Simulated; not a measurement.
# Rh: phonon dispersion

Rhodium (Rh), cubic, space group Fm3̄m (No. 225), a = 3.833 Å. The phonons were computed with PBE by density-functional perturbation theory on 4 × 4 × 4 wavevectors. The density of states beside it is slightly smoothed.

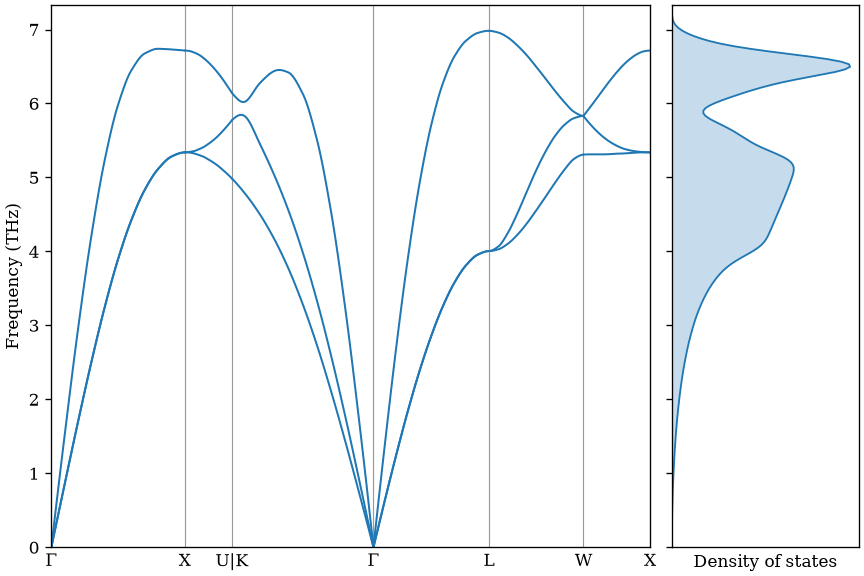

On the lines shown the spectrum ends at 6.98 THz, at L. The density of states peaks near 6.51 THz; half of all modes lie below 5.04 THz. The slopes of the acoustic branches next to Γ give speeds of sound towards X of 3.3 km/s for the two transverse waves and 5.8 km/s for the longitudinal one. Along Γ–X, for example, the two lowest branches coincide: they are the transverse acoustic pair, which reaches 5.34 THz at X. The zero-point energy comes to 31.3 meV per atom.

```
point  frequencies (THz)
    Γ          0.00 (3×)
    X    5.34 (2×), 6.72
 U, K   4.99, 5.77, 6.14
    L    4.01 (2×), 6.98
    W    5.31, 5.83 (2×)
```

Run time: 1.9 min on 8 threads of Arm Neoverse V1, shared host (DFPT phonons and electron-phonon coupling, PBE, Rh, 1 atom, k-mesh 12×12×12, cutoff 1088.5 eV, q-mesh 4×4×4).
